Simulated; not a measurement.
# ZnCd3Se2: one candidate of a structure search, part 2 of 2

The task: take a trial cell of ZnCd3Se2 to zero force and stress.

DFT PBE, scalar-relativistic, plane waves, PAW. The steps go on from the part before.

### 4 Second relaxation, mesh chosen anew

Contents of input.yaml:

```yaml
crystal:
  lattice:
    - [7.1413838406, -3.4e-09, 0.0]
    - [-3.5706919174, 6.1846198259, 0.0]
    - [0.0, 0.0, 3.9555468385]
  atoms:
    - { symbol: Zn, position: [0.0, 0.0, 0.0] }
    - { symbol: Cd, position: [0.5, 0.0, 0.5] }
    - { symbol: Cd, position: [0.5, 0.5, 0.5] }
    - { symbol: Cd, position: [0.0, 0.5, 0.5] }
    - { symbol: Se, position: [0.3333333333, 0.6666666667, 0.0] }
    - { symbol: Se, position: [0.6666666667, 0.3333333333, 0.0] }
basis:
  ecutwfc: 420
kpoints:
  mp_grid: { grid: [6, 6, 10] }
hamiltonian:
  xc: pbe
scf:
  occupations: { method: gaussian, width: 0.1 }
output:
  forces: true
  stress: true
  eigenvalues: true
  write_density: true
  write_potential: true
  elf: true
  volumetric_format: npy
relax:
  adjacent_minimum: "off"
  f_tol: 0.01
  max_steps: 80
  cell: { stress_tol: 0.05 }
```

The run is started by

```bash
$ dft run input.yaml --threads 1 --pin off --max-ram 2560MiB --backend cpu --events-out ev --progress --plain --runs-dir out
```

The log of the run, cut to the lines that bear on the results:

```text
Warning: RAYON_NUM_THREADS=1 ignored (pool sized by the plan → 1); use --threads N
[...]
Pseudopotentials: kind: paw
Pseudopotential: Zn, paw, valence charge 12, recommended cutoff 420 eV (normal), Zn.paw
Pseudopotential: Cd, paw, valence charge 20, recommended cutoff 420 eV (normal), Cd.paw
Pseudopotential: Se, paw, valence charge 16, recommended cutoff 420 eV (normal), Se.paw
Functional definition: PBE
[...]
Crystal: 6 atoms, lattice volume = 174.704 Å³
Basis set: ecut = 420 eV, 3439 PW (Γ), exchange–correlation on 96×96×54 points (8 copies of the dense FFT grid, shifted against one another)
Bands: 63, of which v1, the nominal top of the filled ones, is band 52 counted from 1 (51 counted from 0)
Symmetry: 24 space group operations
Space group: P6/mmm (ITA 191), of the structure as read, at distance tolerance 5.6e-5 Å
k-points: 42 of 360
[...]
        0.003028       0.000000       0.000000
       -0.000000       0.003028      -0.000000
        0.000000      -0.000000       0.000896
  P = ⅓ Tr σ = 0.0023 GPa (0.023 kbar)
--- Band table (eV; the first three rows and the last of 42) ---
[...]
--- Relaxed structure (3 steps of the walk, 3 accepted, 1 SCFs on fresh bases) ---
  F+E_penalty+E_count = -39020.51143966 eV   max|allowed force component| = 5.782e-18 eV/Å   (the final SCF, on the basis selected at the relaxed cell)
  cell:  # Å, volume = 173.2548 Å³
    - [7.093112786608672, -3.3515076254021626e-9, 0.0]
    - [-3.5465563904018453, 6.142815866787093, 0.0]
    - [0.0, 0.0, 3.97631535258706]
  atoms:
    - { symbol: Zn, position: [4.006641054531231e-36, 4.267645748190318e-36, 0.0] }
    - { symbol: Cd, position: [0.49999999999999994, 0.0, 0.5] }
    - { symbol: Cd, position: [0.5, 0.5000000000000001, 0.5] }
    - { symbol: Cd, position: [2.7755575615628914e-17, 0.5000000000000001, 0.5] }
    - { symbol: Se, position: [0.33333333333333337, 0.6666666666666669, 0.0] }
    - { symbol: Se, position: [0.6666666666666669, 0.3333333333333334, 0.0] }
```

Wall time 2.1 min (1 thread of Arm Neoverse V1, shared host); peak memory 0.64 GiB.

The steps of the relaxation:

| step | energy from step 1 (eV/cell) | largest force component (eV/Å) | pressure (GPa) | volume (Å³) |
| --- | --- | --- | --- | --- |
| 1 | 0.0000 | 0.0000 | -0.11 | 174.70 |
| 2 | -0.0019 | 0.0000 | -0.11 | 174.16 |
| 3 | -0.0026 | 0.0000 | 0.00 | 173.25 |
| 4 | -0.0023 | 0.0000 | 0.00 | 173.25 |

Step 1 is the start. Step 4 repeats the geometry before it on a plane-wave basis chosen anew for that cell, so its energy need not be comparable with the rows above.

|  | before | after | change |
| --- | --- | --- | --- |
| a (Å) | 7.141 | 7.093 | -0.7 % |
| b (Å) | 7.141 | 7.093 | -0.7 % |
| c (Å) | 3.956 | 3.976 | +0.5 % |
| volume (Å³/atom) | 29.12 | 28.88 | -0.8 % |
| shortest distance (Å) | 2.857 | 2.854 | -0.1 % |
| space group (0.01 Å) | P6/mmm | P6/mmm | same |

Forces and stress were held to the start's 24 operations: a distortion of lower symmetry was not tested.

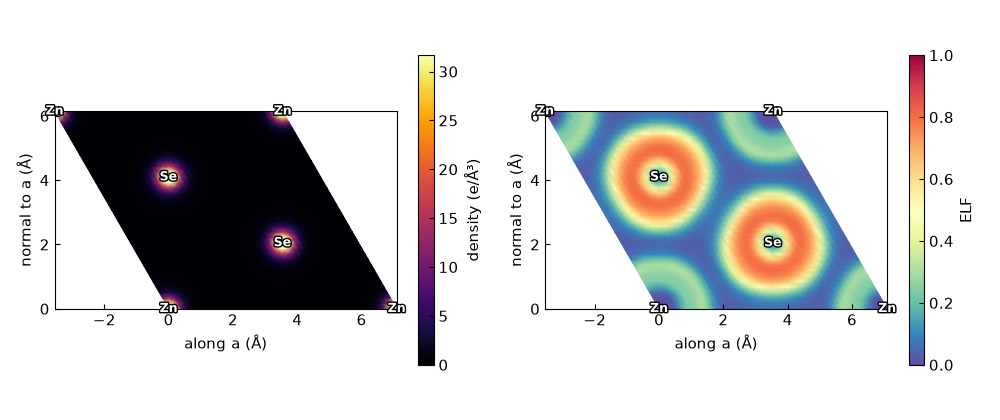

Density (left) and ELF (right) in a lattice plane of the grid's cell (edges 7.09 and 7.09 Å, at 0.000 of the third edge), which holds Zn and Se. Only atoms in the plane are labelled; the density scale stops at 31.67 e/Å³. Both are smooth fields of the valence electrons: close to the nuclei they are not physical.

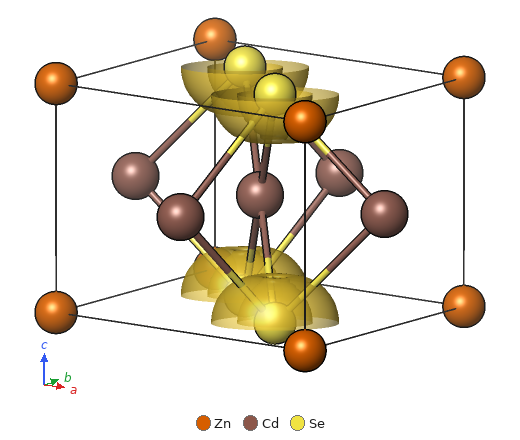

Surface of ELF = 0.75, drawn in one cell.

Outside the cores ELF peaks at 0.81 in the shell around Se, 0.9 Å from Se.

### 5 Outcome

What follows sums up all 2 parts. Changes of volume or cell count from the first structure of part 1.

| quantity | value |
| --- | --- |
| symmetry at the end (tolerance 0.05 Å) | space group P6/mmm (No. 191) |
| conventional cell | a = 7.093 Å, b = 7.093 Å, c = 3.976 Å, α = 90.00°, β = 90.00°, γ = 120.00° |
| volume | 28.88 Å³/atom |
| energy over the elements | +0.01 eV/atom |
| gap on the mesh | none (metal) |

**Reading.** The space group P6/mmm (No. 191) is kept, and the volume per atom grows by 17.9 % from the first guess. The formation energy of this structure is too near zero to say whether it is bound against the elements. No finished test with a distortion of lower symmetry is shown, so the end may be a saddle point. Spin polarisation is off in the runs that give these values; a magnetic solution could lie lower.
